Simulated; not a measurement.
# AlRu: electron–phonon coupling, part 2 of 2

This session takes AlRu and sets out to relax to small forces and stress and compute electron–phonon coupling and what follows from it.

DFT PBE, scalar-relativistic, plane waves, PAW. Earlier steps stand in the parts before.

## Step 3: Phonons and their coupling to the electrons

Contents of input.yaml:

```yaml
crystal:
  lattice:
    - [3.0060479815, 0.0, 0.0]
    - [0.0, 3.0060479815, 0.0]
    - [0.0, 0.0, 3.0060479815]
  atoms:
    - { symbol: Al, position: [0.0, 0.0, 0.0] }
    - { symbol: Ru, position: [0.5, 0.5, 0.5] }
basis:
  ecutwfc: 420
kpoints:
  mp_grid: { grid: [16, 16, 16] }
hamiltonian:
  xc: pbe
scf:
  occupations: { method: fermi_dirac, width: 0.15 }
output:
  eigenvalues: true
phonons:
  method: dfpt
  qmesh: [4, 4, 4]
  temperatures: { t_max: 1000, t_step: 25 }
  qpath:
    path:
      - [[0.0, 0.0, 0.0], [0.0, 0.5, 0.0], [0.5, 0.5, 0.0], [0.0, 0.0, 0.0], [0.5, 0.5, 0.5], [0.0, 0.5, 0.0]]
      - [[0.5, 0.5, 0.5], [0.5, 0.5, 0.0]]
    npoints: 8
  electrical_resistivity: { temperatures: [100, 200, 300, 500] }
  superconductivity: {}
```

Started as:

```console
dft run input.yaml --threads 2 --pin off --max-ram 5120MiB --backend cpu --events-out ev --progress --plain --runs-dir out
```

Output:

```text
Warning: RAYON_NUM_THREADS=2 ignored (pool sized by the plan → 2); use --threads N
Engine: dft, x86_64-unknown-linux-gnu
Pseudopotentials: kind: paw
Pseudopotential: Al, paw, valence charge 3, recommended cutoff 420 eV (normal), Al.paw
Pseudopotential: Ru, paw, valence charge 16, recommended cutoff 420 eV (normal), Ru.paw
Functional definition: PBE
  parameter kappa = 0.804
  parameter beta = 0.06672455060314922
  exchange = pbe_x(kappa = kappa, mu = beta*pi^2/3)
  correlation = pbe_c(beta = beta)
Crystal: 2 atoms, lattice volume = 27.164 Å³
Basis set: ecut = 420 eV, 515 PW (Γ), exchange–correlation on 48×48×48 points (8 copies of the dense FFT grid, shifted against one another)
Bands: 14, of which v1, the nominal top of the filled ones, is band 10 counted from 1 (9 counted from 0)
Symmetry: 48 space group operations
k-points: 165 of 4096
Non-local potential: Al, projectors of the file, l = 0: 2, l = 1: 2, l = 2: 1
Non-local potential: Ru, projectors of the file, l = 0: 3, l = 1: 2, l = 2: 2, l = 3: 1
PAW form: soft (Blöchl's): semilocal exchange-correlation on the pseudo side does not see the compensation charge
PAW one-centre angular grid: Al, 110 points (default); XC on 64 Gauss nodes
PAW one-centre angular grid: Ru, 590 points (default); XC on 64 Gauss nodes
Initial density: superposition of atomic densities (neutral atoms: chi_scale 0, normalization atom), corrected by the library's trained network
Initial wavefunctions: pseudopotential atomic-orbital guess
Functional: x = pbe(κ = 0.804, μ = 0.2195149727645171), c = pbe(β = 0.06672455060314922)
SCF iter   1: F=—  HF=-6417.526713 eV  |F-HF|=—  |Δ(HF+E_count)|=         —  Δρ=3.29e-3  dr2=3.25e-3  ethr=1.77e-3  ⟨swp⟩=5.0  Hψ=11152  notcnv=0
preconditioner: auto → none  [metal: Δε(μ)=0.017 eV  Ē_g=8.758 eV  σ=0.150 eV  W_gap=0.03  n_scr=6 (ndim 8)  ℏωp=23.6 eV  f_vac=0.000  D(μ)=1.56/eV (n_scr^D=18)  sad-step TF]
SCF iter   2: F=—  HF=-6417.526488 eV  |F-HF|=—  |Δ(HF+E_count)|=   2.25e-4  Δρ=2.05e-3  dr2=1.44e-3  ethr=1.71e-5  ⟨swp⟩=2.4  Hψ=4167  notcnv=0
SCF iter   3: F=—  HF=-6417.526225 eV  |F-HF|=—  |Δ(HF+E_count)|=   2.63e-4  Δρ=2.74e-4  dr2=1.25e-5  ethr=7.59e-6  ⟨swp⟩=2.1  Hψ=2916  notcnv=0
SCF iter   4: F=—  HF=-6417.526222 eV  |F-HF|=—  |Δ(HF+E_count)|=   2.58e-6  Δρ=8.62e-5  dr2=7.26e-7  ethr=6.57e-8  ⟨swp⟩=2.2  Hψ=3344  notcnv=0
SCF iter   5: F=—  HF=-6417.526223 eV  |F-HF|=—  |Δ(HF+E_count)|=   1.01e-6  Δρ=1.16e-5  dr2=8.97e-9  ethr=3.82e-9  ⟨swp⟩=2.1  Hψ=3865  notcnv=0
SCF iter   6: F=—  HF=-6417.526223 eV  |F-HF|=—  |Δ(HF+E_count)|=  3.05e-10  Δρ=2.93e-6  dr2=4.13e-10  ethr=4.72e-11  ⟨swp⟩=2.0  Hψ=3416  notcnv=0
SCF iter   7: F=—  HF=-6417.526223 eV  |F-HF|=—  |Δ(HF+E_count)|=  2.27e-11  Δρ=3.82e-7  dr2=1.17e-11  ethr=2.17e-12  ⟨swp⟩=2.1  Hψ=3627  notcnv=0
SCF iter   8: F=-6417.526223 eV  HF=-6417.526223 eV  |F-HF|=1.82e-12  |Δ(HF+E_count)|=    0.00e0  Δρ=1.74e-8  dr2=1.04e-14  ethr=1.00e-12  ⟨swp⟩=5.0  Hψ=8322  notcnv=0
SCF 1 converged in 8 iterations: F = -6417.526223 eV  dr2 = 1.04e-14
phonons: the bands overlap, so this run is a metal and interpolates without the dipole-dipole term. If the crystal is really an insulator or semiconductor, its LO-TO splitting is missing
NSCF: frozen V_eff on 165 k-points
NSCF: frozen V_eff on 405 k-points
DFPT response loops at q = (0, 0, 0) (fractional): preconditioner auto → Kerker (q_TF=auto, 2.571 Å⁻¹) (partly filled bands, converged f_vac=0.000); β = 1.00, the filter's whole step (`scf.mixing.beta` (0.50) is not read by the response loops under this deck's `scf.mixing.preconditioner`; to damp them name `kerker` or `kerker_dos`, under which they read `scf.mixing.beta`, and type it under 1.00, their step now; both keys bind the ground state too); Broyden in place of MSR1
NSCF: frozen V_eff on 2592 k-points
DFPT response loops at q = (0, 0, 0.25) (fractional): mixed as the last ones told, above
NSCF: frozen V_eff on 1458 k-points
DFPT response loops at q = (0, 0, -0.5) (fractional): mixed as the last ones told, above
NSCF: frozen V_eff on 4608 k-points
DFPT response loops at q = (0, 0.25, 0.25) (fractional): mixed as the last ones told, above
NSCF: frozen V_eff on 2592 k-points
DFPT response loops at q = (0, 0.25, -0.5) (fractional): mixed as the last ones told, above
NSCF: frozen V_eff on 1458 k-points
DFPT response loops at q = (0, -0.5, -0.5) (fractional): mixed as the last ones told, above
NSCF: frozen V_eff on 4352 k-points
DFPT response loops at q = (0.25, 0.25, 0.25) (fractional): mixed as the last ones told, above
NSCF: frozen V_eff on 4608 k-points
DFPT response loops at q = (0.25, 0.25, -0.5) (fractional): mixed as the last ones told, above
NSCF: frozen V_eff on 2592 k-points
DFPT response loops at q = (0.25, -0.5, -0.5) (fractional): mixed as the last ones told, above
NSCF: frozen V_eff on 810 k-points
DFPT response loops at q = (-0.5, -0.5, -0.5) (fractional): mixed as the last ones told, above
SCF iter   1: F=—  HF=-6417.526713 eV  |F-HF|=—  |Δ(HF+E_count)|=         —  Δρ=3.29e-3  dr2=3.25e-3  ethr=1.77e-3  ⟨swp⟩=5.0  Hψ=11152  notcnv=0
SCF iter   2: F=—  HF=-6417.526488 eV  |F-HF|=—  |Δ(HF+E_count)|=   2.25e-4  Δρ=2.05e-3  dr2=1.44e-3  ethr=1.71e-5  ⟨swp⟩=2.4  Hψ=4167  notcnv=0
SCF iter   3: F=—  HF=-6417.526225 eV  |F-HF|=—  |Δ(HF+E_count)|=   2.63e-4  Δρ=2.74e-4  dr2=1.25e-5  ethr=7.59e-6  ⟨swp⟩=2.1  Hψ=2916  notcnv=0
SCF iter   4: F=—  HF=-6417.526222 eV  |F-HF|=—  |Δ(HF+E_count)|=   2.58e-6  Δρ=8.62e-5  dr2=7.26e-7  ethr=6.57e-8  ⟨swp⟩=2.2  Hψ=3344  notcnv=0
SCF iter   5: F=—  HF=-6417.526223 eV  |F-HF|=—  |Δ(HF+E_count)|=   1.01e-6  Δρ=1.16e-5  dr2=8.97e-9  ethr=3.82e-9  ⟨swp⟩=2.1  Hψ=3865  notcnv=0
SCF iter   6: F=—  HF=-6417.526223 eV  |F-HF|=—  |Δ(HF+E_count)|=  3.05e-10  Δρ=2.93e-6  dr2=4.13e-10  ethr=4.72e-11  ⟨swp⟩=2.0  Hψ=3416  notcnv=0
SCF iter   7: F=—  HF=-6417.526223 eV  |F-HF|=—  |Δ(HF+E_count)|=  2.27e-11  Δρ=3.82e-7  dr2=1.17e-11  ethr=2.17e-12  ⟨swp⟩=2.1  Hψ=3627  notcnv=0
SCF iter   8: F=-6417.526223 eV  HF=-6417.526223 eV  |F-HF|=3.64e-12  |Δ(HF+E_count)|=    0.00e0  Δρ=1.72e-8  dr2=1.11e-14  ethr=1.00e-12  ⟨swp⟩=2.0  Hψ=4485  notcnv=0
SCF 2 converged in 8 iterations: F = -6417.526223 eV  dr2 = 1.11e-14
NSCF: frozen V_eff on 165 k-points
NSCF: frozen V_eff on 286 k-points
SCF converged after 8 iterations
Free energy (F): -6417.526223 eV
Harris-Foulkes:  -6417.526223 eV  (|F-HF|=1.82e-12)
Internal energy: -6417.411746 eV  (E = F + TS)
E sigma→0 (E₀):  -6417.468984 eV
Entropy (-TS):   -0.114478 eV (-57.239 meV/atom)
Fermi energy:    15.878348 eV
--- Per-component energies (eV) ---
  E_band       = -124.526106
  E_kinetic    = 542.566888
  E_local      = -1811.918430  (includes V_loc(G=0)·N_el)
  E_nonlocal   = 354.583226
  E_hartree    = 643.707682
  E_xc         = -231.941609
  E_vxc        = -270.348293  (∫ρ·V_xc dr)
  E_paw        = -3929.173289  (= ΣΔE_a)
  E_vpaw       = -226.824696  (= ΣTr[D̂ρ^β])
  E_aug_tail   = -0.000169  (compensation charges beyond the density's cutoff)
  E_ewald      = -1985.236045
  E_smearing   = -0.114478  (= −TS)
  E_closure    = 0.000000  (closes the sum)
  Σ components = -6417.526223   (vs F -6417.526223, Δ=0.00e0)
--- Band table (eV; the first three rows and the last of 165) ---
  k-point 0: bands = ["-55.9514", "-25.9042", "-25.9042", "-25.9042", "6.2597", "12.3481", "12.3481", "16.0111", "16.0111", "16.0111", "21.8482", "21.8482", "21.8482", "26.6822"]
  k-point 1: bands = ["-55.9509", "-25.9118", "-25.9035", "-25.9035", "6.3338", "12.3737", "12.3741", "15.9178", "15.9178", "16.0202", "21.4694", "21.9982", "21.9982", "26.5172"]
  k-point 2: bands = ["-55.9493", "-25.9335", "-25.9017", "-25.9017", "6.5533", "12.4343", "12.4495", "15.6714", "15.6714", "16.0461", "20.6162", "22.4146", "22.4146", "26.0722"]
  k-point 164: bands = ["-55.9084", "-26.0561", "-26.0561", "-26.0561", "11.2885", "11.2885", "11.2885", "17.4285", "17.4285", "18.3305", "19.9321", "19.9321", "19.9321", "24.2374"]
--- Phonons (Γ-DFPT): 2 representative perturbations + reference (Σ response iterations 9) ---
  ASR residual: 7.054e-4 → 0.000e0 eV/Å²; symmetrization residual: 1.625e-7 eV/Å²
  ASR residual per site (eV/Å²): 1.02e-5 7.05e-4
  Γ frequencies (cm⁻¹): 0.00 0.00 0.00 305.90 305.90 305.90
--- Phonons (arbitrary-q DFPT): 10 irreducible q on the 4×4×4 mesh ---
  q = [0.0000, 0.0000, 0.0000] (star 1, of the zone-centre solve; hermiticity 4.43e-8, symmetrization 6.20e-13): -0.00 -0.00 0.00 305.90 305.90 305.90
  q = [0.0000, 0.0000, 0.2500] (star 6, 4 solved perturbations in 4032 linear systems a pass and spin channel, the states on 1296 of 4096 k-point pairs; hermiticity 6.22e-8, symmetrization 3.63e-13): 103.47 103.47 148.25 296.04 296.04 310.14
  q = [0.0000, 0.0000, -0.5000] (star 3, 4 solved perturbations in 2268 linear systems a pass and spin channel, the states on 729 of 4096 k-point pairs; hermiticity 2.20e-13, symmetrization 3.19e-13): 154.18 154.18 205.95 282.41 282.41 325.29
  q = [0.0000, 0.2500, 0.2500] (star 12, 4 solved perturbations in 7056 linear systems a pass and spin channel, the states on 2304 of 4096 k-point pairs; hermiticity 3.69e-8, symmetrization 3.03e-14): 93.27 132.50 177.12 287.98 305.86 319.10
  q = [0.0000, 0.2500, -0.5000] (star 12, 6 solved perturbations on 1296 of 4096 k-point pairs; hermiticity 2.80e-8, symmetrization 1.22e-14): 134.53 155.40 165.25 277.01 318.51 333.53
  q = [0.0000, -0.5000, -0.5000] (star 3, 4 solved perturbations in 2268 linear systems a pass and spin channel, the states on 729 of 4096 k-point pairs; hermiticity 2.19e-8, symmetrization 1.69e-14): 105.35 105.35 181.41 270.12 343.18 343.18
  q = [0.2500, 0.2500, 0.2500] (star 8, 2 solved perturbations on 2176 of 4096 k-point pairs; hermiticity 2.36e-8, symmetrization 4.00e-13): 135.09 135.09 170.17 307.65 312.90 312.90
  q = [0.2500, 0.2500, -0.5000] (star 12, 4 solved perturbations in 7056 linear systems a pass and spin channel, the states on 2304 of 4096 k-point pairs; hermiticity 1.76e-8, symmetrization 1.72e-13): 143.82 147.50 171.16 303.03 316.85 333.66
  q = [0.2500, -0.5000, -0.5000] (star 6, 4 solved perturbations in 4032 linear systems a pass and spin channel, the states on 1296 of 4096 k-point pairs; hermiticity 2.54e-8, symmetrization 1.69e-13): 148.73 148.73 183.77 301.54 336.66 336.66
  q = [-0.5000, -0.5000, -0.5000] (star 1, 2 solved perturbations on 405 of 4096 k-point pairs; hermiticity 8.71e-13, symmetrization 4.33e-13): 181.47 181.47 181.47 328.95 328.95 328.95
  sum rule: each row above includes the acoustic sum rule's correction from the zone centre's row sums; it moved no ω² by more than (1.38 cm⁻¹)²
  mesh force constants: q→R imaginary residual 2.90e-18; ASR residual 7.054e-4 → 0.000e0 eV/Å²; symmetrization residual 1.421e-14 eV/Å²
  interpolated dispersion: 50 rows × 6 modes
  density of states and harmonic sums: on the 20×20×20 q-mesh, interpolated from the force constants of a 4×4×4 supercell (no non-analytic term)
  largest difference from the sums on the solved wave vectors: F 1.17e-2 eV, S 1.57e-5 and C_V 4.01e-6 eV/K
  zero-point energy: 0.084723 eV/cell   skipped modes (ω ≤ 0): 3   left out of the sums: 6.25e-5 of the cell's modes: C_V's classical limit lies that fraction below 3 k_B per atom; for a crystal, a wire or a layer, F and S can be off by more, and a phonons.interpolated_qmesh denser along its periods is the remedy for the sampling
--- Electrical resistivity: potentials and phonons of a 4×4×4 supercell ---
  scattering by harmonic phonons alone, with no dipole-dipole term; scattering by other electrons, impurities, surfaces and spin disorder is left out, and so is spin–orbit coupling
  the resistivity is that of a variational response, whose dependence on the energy is improved iteratively
  at the Fermi level of each mesh (of a tensor a third of its trace):
           mesh   spin    states/(eV spin)  plasma energy (eV)         λ      λ_tr    ħω_log (meV)
       20×20×20                     0.8401              7.6345    0.3738    0.3972          18.595
       10×10×10                     0.8388              7.1967    0.3568    0.3901          18.582
          5×5×5                     0.7384              7.5280    0.3336    0.3655          19.071
  resistivity on the deck's mesh, µΩ·cm:
     T (K)       trace/3  mesh converged            xx            yy            zz    lowest order   relaxation time
    100.00      1.5946e0              no      1.5946e0      1.5946e0      1.5947e0        1.8037e0          1.7921e0
    200.00      4.5465e0              no      4.5465e0      4.5465e0      4.5465e0        4.8579e0          5.0960e0
    300.00      7.3460e0              no      7.3460e0      7.3460e0      7.3460e0        7.7928e0          8.2212e0
    500.00      1.2767e1              no      1.2767e1      1.2767e1      1.2767e1        1.3530e1          1.4263e1
  mean free path at 100 K (of a tensor a third of its trace): 39.7 nm by what each carries, 35.4 by the Fermi surface alone
  Hall coefficient in a weak field at 100 K (a third of the trace): 1.392e-10 m³/C (as a tensor it moves by 9.7 % between the two finest meshes); by each state's relaxation time: 1.369e-10 m³/C; by a constant relaxation time: 1.197e-10 m³/C
  mean free path at 200 K (of a tensor a third of its trace): 13.5 nm by what each carries, 12.4 by the Fermi surface alone
  Hall coefficient in a weak field at 200 K (a third of the trace): 1.363e-10 m³/C (as a tensor it moves by 8.3 % between the two finest meshes); by each state's relaxation time: 1.336e-10 m³/C; by a constant relaxation time: 1.195e-10 m³/C
  mean free path at 300 K (of a tensor a third of its trace): 8.31 nm by what each carries, 7.68 by the Fermi surface alone
  Hall coefficient in a weak field at 300 K (a third of the trace): 1.360e-10 m³/C (as a tensor it moves by 7.7 % between the two finest meshes); by each state's relaxation time: 1.335e-10 m³/C; by a constant relaxation time: 1.196e-10 m³/C
  mean free path at 500 K (of a tensor a third of its trace): 4.82 nm by what each carries, 4.42 by the Fermi surface alone
  Hall coefficient in a weak field at 500 K (a third of the trace): 1.372e-10 m³/C (as a tensor it moves by 7.3 % between the two finest meshes); by each state's relaxation time: 1.349e-10 m³/C; by a constant relaxation time: 1.198e-10 m³/C
  the resistivity times a path that all electrons share, by the Fermi surface of the deck's mesh alone (a third of the trace): 5.644e-16 Ω·m²
  not converged in the mesh (λ; λ_tr; the resistivity at 100 K by 10.17 %; the resistivity at 200 K by 9.68 %; the resistivity at 300 K by 9.18 %; the resistivity at 500 K by 7.87 %): between neighbouring meshes, the two finest first, λ moves by 4.56 % and 6.50 %, λ_tr by 1.77 % and 6.31 % and the resistivity by up to 10.17 % and 17.74 %; an estimate, no bound, puts it up to 2.2e-7 % above the Boltzmann equation's exact value after up to 4 iterations (at most 30 are made, fewer where the estimate is under 1.0e-6 % of each spin channel's own resistivity)
  vibrations of 64 cells: unjudged by the run; compare a larger repeat
  the changes of the potential over all sites missed a rigid shift's by 0.00 % (the site terms' by 0.05 %)
  at the force constants' own smearing the fine mesh and the k-points of their solves give squared frequencies that differ by 1.0 % of the larger at the most, at (-0.5, -0.5, -0.5)
--- Superconductivity: potentials and phonons of a 4×4×4 supercell ---
           mesh         λ    ħω_log (meV)  μ* declared at (meV)
       20×20×20    0.3738          18.595               21.539
       10×10×10    0.3568          18.582               21.583
          5×5×5    0.3336          19.071               21.783
  λ by the species' shares of the modes' patterns: Al 0.0950, Ru 0.2789
  with the Fermi level up to 42.6 meV (the hardest mode) off, states and modes as they are: density of states 0.8161 to 0.8649 /eV of one spin and cell, λ 0.3578 to 0.3890
  transition temperature on the deck's mesh (K), isotropic and anisotropic, restricted to the Fermi surface (FSR) and over the full bandwidth (FBW), and the last with the density of states resolved in a narrower window:
        μ*   McMillan   Allen–Dynes      iso. FSR      iso. FBW    aniso. FSR    aniso. FBW  narrow window
      0.08      1.002         1.017         0.940         0.940         1.110         1.110          1.110
      0.10      0.601         0.610         0.551         0.551         0.687         0.687          0.687
      0.12      0.323         0.327         0.291         0.291         0.392         0.392          0.392
      0.13      0.224         0.227         0.201         0.202         0.285         0.285          0.285
      0.14      0.149         0.151         0.134         0.134         0.202         0.202          0.202
      0.16      0.055         0.056    none_found    none_found    none_found    none_found     none_found
      0.20      0.002         0.002    none_found    none_found    none_found    none_found     none_found
  none_found: no transition down to 0.1 K
  isotope coefficients −∂ln Tc/∂ln M under μ* = 0.13, the force constants as they are, of the isotropic transitions restricted to the Fermi surface and over the full bandwidth: Al -0.027 and -0.027, Ru 0.200 and 0.200
  gaps at the Fermi level over the full bandwidth under μ* = 0.1, 0.172 K: 0.068 to 0.159 meV
  gaps at the Fermi level over the full bandwidth under μ* = 0.13, 0.071 K: 0.026 to 0.069 meV
  not converged in the mesh (λ, the transition temperature): between neighbouring meshes, the two finest first, λ moves by 4.56 % and 6.50 % and the anisotropic transition temperature over the full bandwidth at μ* = 0.13 by 27.51 % and 46.39 %; converged means that the two finest part by at most 2.00 % and 5.00 %
  vibrations of 64 cells: unjudged by the run; compare a larger repeat
  the changes of the potential over all sites missed a rigid shift's by 0.00 % (the site terms' by 0.05 %)
  at the force constants' own smearing the fine mesh and the k-points of their solves give squared frequencies that differ by 1.0 % of the larger at the most, at (-0.5, -0.5, -0.5)
```

Wall time 26 min (2 threads of Intel Xeon at 2.70GHz, shared host); peak memory 4 GiB.

Frequencies at the path's corners, from the force constants of the 4×4×4 mesh (cm⁻¹):

```
point              frequencies
    X  154 154 206 282 282 325
    M  105 105 181 270 343 343
    R  182 182 182 329 329 329
```

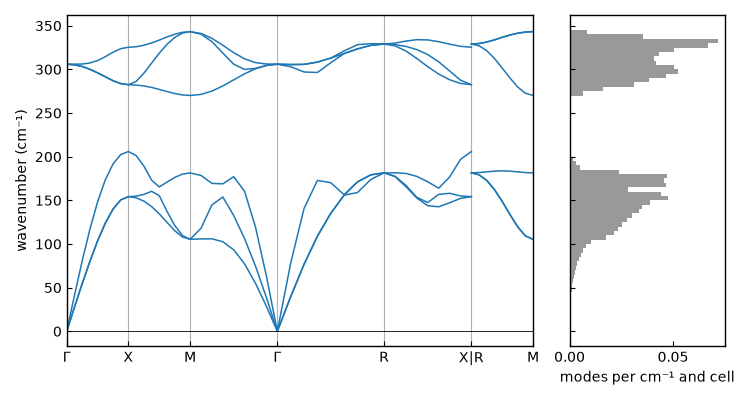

Phonon dispersion and density of states; imaginary frequencies are drawn below zero.

phthermo.tsv, divided by the number of atoms:

| T (K) | F_vib (meV) | S (k_B) | C_V (k_B) |
| --- | --- | --- | --- |
| 0 | 42.4 | 0.00 | 0.00 |
| 25 | 42.4 | 0.02 | 0.06 |
| 50 | 42.2 | 0.16 | 0.46 |
| 75 | 41.6 | 0.45 | 0.96 |
| 100 | 40.2 | 0.79 | 1.41 |
| 125 | 38.2 | 1.14 | 1.76 |
| 150 | 35.3 | 1.49 | 2.03 |
| 175 | 31.8 | 1.81 | 2.22 |
| 200 | 27.5 | 2.12 | 2.37 |
| 225 | 22.6 | 2.41 | 2.48 |
| 250 | 17.2 | 2.67 | 2.57 |
| 275 | 11.1 | 2.92 | 2.64 |
| 300 | 4.6 | 3.15 | 2.69 |
| 325 | -2.5 | 3.37 | 2.73 |
| 350 | -9.9 | 3.57 | 2.77 |
| 375 | -17.8 | 3.77 | 2.79 |
| 400 | -26.2 | 3.95 | 2.82 |
| 425 | -34.8 | 4.12 | 2.84 |
| 450 | -43.9 | 4.28 | 2.85 |
| 475 | -53.3 | 4.44 | 2.87 |
| 500 | -63.0 | 4.58 | 2.88 |
| 525 | -73.0 | 4.72 | 2.89 |
| 550 | -83.4 | 4.86 | 2.90 |
| 575 | -94.0 | 4.99 | 2.91 |
| 600 | -104.8 | 5.11 | 2.92 |
| 625 | -116.0 | 5.23 | 2.92 |
| 650 | -127.4 | 5.35 | 2.93 |
| 675 | -139.0 | 5.46 | 2.93 |
| 700 | -150.9 | 5.56 | 2.94 |
| 725 | -163.0 | 5.67 | 2.94 |
| 750 | -175.3 | 5.77 | 2.95 |
| 775 | -187.8 | 5.86 | 2.95 |
| 800 | -200.6 | 5.96 | 2.95 |
| 825 | -213.5 | 6.05 | 2.96 |
| 850 | -226.6 | 6.14 | 2.96 |
| 875 | -239.9 | 6.22 | 2.96 |
| 900 | -253.4 | 6.31 | 2.96 |
| 925 | -267.1 | 6.39 | 2.96 |
| 950 | -280.9 | 6.47 | 2.97 |
| 975 | -295.0 | 6.54 | 2.97 |
| 1000 | -309.1 | 6.62 | 2.97 |

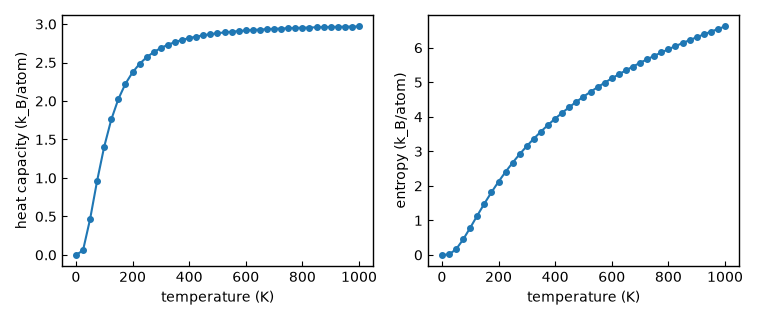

Harmonic heat capacity and entropy; the classical limit of the heat capacity is 3 k_B.

Phonon-limited resistivity from the Boltzmann equation on a 20×20×20 mesh (μΩ·cm):

| T (K) | ρxx | ρyy | ρzz |
| --- | --- | --- | --- |
| 100 | 1.59 | 1.59 | 1.59 |
| 200 | 4.55 | 4.55 | 4.55 |
| 300 | 7.35 | 7.35 | 7.35 |
| 500 | 12.8 | 12.8 | 12.8 |

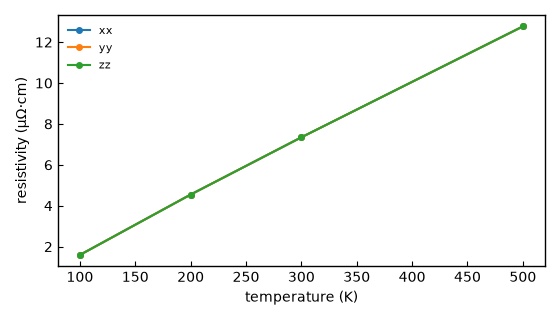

Resistivity against temperature.

Superconducting T_c against the Coulomb pseudopotential μ*, which is an input and isn't computed:

| μ* | Allen–Dynes (K) | anisotropic Eliashberg (K) |
| --- | --- | --- |
| 0.08 | 1.02 | 1.11 |
| 0.10 | 0.61 | 0.69 |
| 0.12 | 0.33 | 0.39 |
| 0.13 | 0.23 | 0.29 |
| 0.14 | 0.15 | 0.20 |
| 0.16 | 0.06 | under 0.1 |
| 0.20 | 0.00 | under 0.1 |

## Step 4: Summary of results

This closing draws on all 2 parts.

| quantity | value |
| --- | --- |
| highest frequency on the q mesh | 343 cm⁻¹ |
| zero-point energy | 42.4 meV/atom |
| S and C_V at 300 K | 3.15 and 2.69 k_B/atom |
| resistivity at 300 K | 7.3 μΩ·cm |
| coupling constant λ | 0.37 |
| T_c by Allen–Dynes at μ* = 0.10 | 0.61 K |

What this shows: No mode on the 4×4×4 mesh is imaginary. At 300 K the heat capacity has reached 90 % of the Dulong–Petit value. The electron–phonon coupling λ = 0.37 is weak. The run reports that the fine mesh isn't converged, so these figures are loose. In a metal such response values depend on mesh and smearing, which were not converged here.
